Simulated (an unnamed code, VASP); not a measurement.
# ZnS: VASP beside the unnamed code, part 2 of 2

Aim: how closely do two programs agree when they are given the same cell, functional and k mesh?  Other levels of theory on this material are compared in a session of their own. Valence electrons are named where the data sets of a main pair hold unlike numbers.

VASP 6.6.1 and the unnamed code.

So far. Step 2 (VASP: band structure, r2SCAN): The run ends at a pressure of -0.85 GPa.

The database entry behind the starting cell differs from later determinations by our own check (about 0.1 % short), so it need not match the best structure at ambient conditions.

### 6. VASP: band structure, BLYP

Level of this step: BLYP; plane waves and PAW (Zn, S) (VASP).

The same cell, functional (in two slightly different forms), mesh and smearing now go to VASP, with its own data sets.

INCAR reads:

```
SYSTEM = ZnS
PREC = Accurate
ENCUT = 400
EDIFF = 1E-06
NELM = 100
ISMEAR = 0
SIGMA = 0.02
LREAL = .FALSE.
ALGO = Normal
GGA = B5
ALDAX = 1
AGGAX = 1
AGGAC = 1
ALDAC = 0
NBANDS = 21
LORBIT = 11
LWAVE = .FALSE.
LCHARG = .FALSE.
KPAR = 4
```

POSCAR reads:

```
ZnS
1.0
    0.0000000000      2.7020000000      2.7020000000
    2.7020000000      0.0000000000      2.7020000000
    2.7020000000      2.7020000000      0.0000000000
Zn S
1 1
Direct
    0.2500000000      0.2500000000      0.2500000000
    0.0000000000      0.0000000000      0.0000000000
```

KPOINTS reads:

```
Automatic mesh
0
Gamma
5 5 5
0 0 0
```

KPOINTS_OPT reads:

```
Line mode
16
Line-mode
Reciprocal
  0.00000000   0.00000000   0.00000000 GAMMA
  0.50000000   0.00000000   0.50000000 X

  0.50000000   0.00000000   0.50000000 X
  0.50000000   0.25000000   0.75000000 W

  0.50000000   0.25000000   0.75000000 W
  0.37500000   0.37500000   0.75000000 K

  0.37500000   0.37500000   0.75000000 K
  0.00000000   0.00000000   0.00000000 GAMMA

  0.00000000   0.00000000   0.00000000 GAMMA
  0.50000000   0.50000000   0.50000000 L

  0.50000000   0.50000000   0.50000000 L
  0.62500000   0.25000000   0.62500000 U

  0.62500000   0.25000000   0.62500000 U
  0.50000000   0.25000000   0.75000000 W

  0.50000000   0.25000000   0.75000000 W
  0.50000000   0.50000000   0.50000000 L

  0.50000000   0.50000000   0.50000000 L
  0.37500000   0.37500000   0.75000000 K

  0.62500000   0.25000000   0.62500000 U
  0.50000000   0.00000000   0.50000000 X
```

The projector-augmented-wave data sets are Zn and S (PBE family, release 64).

Run with:

```
$ mpirun -np 4 vasp_std
```

Numbers of over 12 decimals in the logs are rounded to 6 here.

Log:

```text
[banner, memory and clock lines left out]
running    4 mpi-ranks, on    1 nodes
[...]
[... a notice as in an earlier step ...]

 LDA part: xc-table for (Slater(with rela. corr.)+VWN5), standard interpolation
 POSCAR, INCAR and KPOINTS ok, starting setup
[...]
entering main loop
       N       E                     dE             d eps       ncg     rms          rms(c)
DAV:   1     0.921357123563E+02    0.92136E+02   -0.66026E+03   428   0.842E+02
DAV:   2     0.140390757159E+01   -0.90732E+02   -0.82324E+02   455   0.218E+02
DAV:   3    -0.619444989460E+01   -0.75984E+01   -0.75138E+01   495   0.582E+01
DAV:   4    -0.628842809424E+01   -0.93978E-01   -0.93904E-01   475   0.653E+00
[...]
DAV:  10    -0.576598304107E+01   -0.32305E-04   -0.60358E-05   500   0.514E-02    0.484E-02
DAV:  11    -0.576600558185E+01   -0.22541E-04   -0.20902E-05   450   0.278E-02    0.190E-02
DAV:  12    -0.576600578890E+01   -0.20705E-06   -0.23665E-07   393   0.460E-03
   1 F= -.57660058E+01 E0= -.57660058E+01  d E =-.475695E-45
 Start KPOINTS_OPT (optional k-point list driver)
k-point batch [1-10\160]
       N       E                     dE             ncg
DAV:   1     0.529324410095E+03   -0.77977E+03      420
DAV:   2    -0.404380315125E+03   -0.93370E+03      450
DAV:   3    -0.483841228456E+03   -0.79461E+02      475
DAV:   4    -0.484738127303E+03   -0.89690E+00      495
DAV:   5    -0.484742846399E+03   -0.47191E-02      498
DAV:   6    -0.484742885853E+03   -0.39453E-04      491
DAV:   7    -0.484742886201E+03   -0.34789E-06      428
[...]
k-point batch [151-160\160]
       N       E                     dE             ncg
DAV:   1     0.393871858338E+03   -0.56403E+04      420
DAV:   2    -0.506311952127E+03   -0.90018E+03      441
DAV:   3    -0.575358140419E+03   -0.69046E+02      537
DAV:   4    -0.576133370462E+03   -0.77523E+00      480
DAV:   5    -0.576136892774E+03   -0.35223E-02      485
DAV:   6    -0.576136923207E+03   -0.30433E-04      500
DAV:   7    -0.576136923520E+03   -0.31274E-06      426
```

OUTCAR, selected parts (step 6):

```text
  Total        1.3182753      1.3182753      1.3182753     -0.0000000      0.0000000      0.0000000
  in kB       53.5341203     53.5341203     53.5341203     -0.0000000      0.0000000      0.0000000
  external PRESSURE =      53.5341203 kB  Pullay stress =       0.0000000 kB

 POSITION                                       TOTAL-FORCE (eV/Angst)
 -----------------------------------------------------------------------------------
      1.35100      1.35100      1.35100        -0.000000      0.000000      0.000000
      0.00000      0.00000      0.00000         0.000000     -0.000000     -0.000000
 -----------------------------------------------------------------------------------
    total drift:                               -0.000000     -0.000000     -0.000000

  FREE ENERGIE OF THE ION-ELECTRON SYSTEM (eV)
  ---------------------------------------------------
  free  energy   TOTEN  =        -5.7660057889 eV

  energy  without entropy=       -5.7660057889  energy(sigma->0) =       -5.76600579

[... 2 parts as in an earlier step ...]

[... 1 further part left out ...]
[key lines of the parts left out:]
E-fermi :   2.6840
```

At this level the cell is under a pressure of 5.4 GPa, so at these settings it is away from equilibrium.

### 7. Comparison

What differs besides the data sets and the points named for the pairs above, as far as they apply: the cutoff is 420 eV in the unnamed code and 400 eV in VASP; the unnamed code makes its cores anew for this functional, VASP keeps those of its PBE data sets; VASP leaves aspherical gradient terms in its spheres out (LASPH is not set), the unnamed code keeps them; VASP's log shows a relativistic correction to its local exchange, the unnamed code's none. Total energies have different zeros and are not compared.

The two programs side by side:

```
                     quantity  unnamed  VASP  difference
               pressure (GPa)    5.48   5.35       +0.13
gap over the path points (eV)   2.088  2.119      -0.031
```

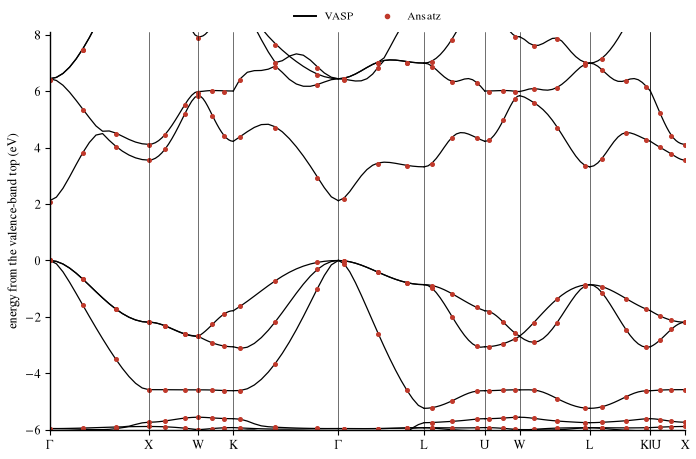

Bands from VASP (lines) and levels from the unnamed code (dots). Dots without a line are higher empty bands that the VASP plot leaves out.

Levels at points of the path, from each program's valence-band top (eV; 4 filled, then empty):

```
k (reciprocal lattice)                                  unnamed                                     VASP
     0.000 0.000 0.000      -5.96 0.00 0.00 0.00 2.09 6.41 6.41      -5.96 0.00 0.00 0.00 2.12 6.44 6.44
     0.167 0.000 0.167   -5.94 -1.58 -0.66 -0.66 3.79 5.34 7.46   -5.94 -1.58 -0.66 -0.66 3.82 5.37 7.50
     0.333 0.000 0.333   -5.90 -3.50 -1.72 -1.72 4.04 4.49 9.45   -5.90 -3.50 -1.72 -1.72 4.05 4.52 9.49
     0.500 0.000 0.500  -5.73 -4.58 -2.19 -2.19 3.55 4.09 10.99  -5.73 -4.58 -2.19 -2.19 3.56 4.12 11.02
     0.500 0.083 0.583  -5.69 -4.58 -2.32 -2.32 3.95 4.45 10.30  -5.69 -4.58 -2.32 -2.32 3.96 4.47 10.35
     0.500 0.183 0.683   -5.59 -4.59 -2.61 -2.60 5.20 5.50 8.70   -5.58 -4.58 -2.61 -2.60 5.22 5.54 8.73
     0.500 0.250 0.750   -5.56 -4.59 -2.69 -2.68 5.83 5.95 7.90   -5.56 -4.59 -2.69 -2.68 5.84 5.99 7.93
     0.450 0.300 0.750   -5.58 -4.60 -2.92 -2.27 5.13 5.99 8.31   -5.58 -4.59 -2.92 -2.27 5.15 6.02 8.34
     0.408 0.342 0.750   -5.60 -4.61 -3.03 -1.90 4.42 5.98 9.06   -5.60 -4.61 -3.03 -1.90 4.43 6.01 9.11
     0.350 0.350 0.700   -5.63 -4.61 -3.12 -1.62 4.38 6.41 9.13   -5.62 -4.61 -3.12 -1.62 4.39 6.44 9.17
```

Among the levels compared at these points, filled levels agree within 6 meV and empty ones within 52 meV. The unnamed code's pressure holds a Pulay correction of 0.05 GPa; VASP's holds none.

### 8. Summary of results

```
largest difference of a filled level at the path points (band structure, r2SCAN) : 10 meV
largest difference of a filled level at the path points (band structure, BLYP)   : 5.8 meV
```

**Reading.** The largest difference of a filled level at the path points is 10 meV (band structure, r2SCAN), within the 80 meV picked in this series as the mark of a large difference. 3 further runs of this series are not shown here. How closely two codes agree says nothing of how well the functional describes the real material.

[Lines on the potential files, build, host, timing and source positions are cut from VASP's logs without a mark.]

[Logs are printed without paths, hosts, clocks, repeated set-up lines and the standing remarks that a program may print on its own settings, such as how far it seeks lower states.]

[Hosts, paths, dates, database ids (printed as entryN), source tags and the programs' standing remarks are cut or masked in the printed files.]
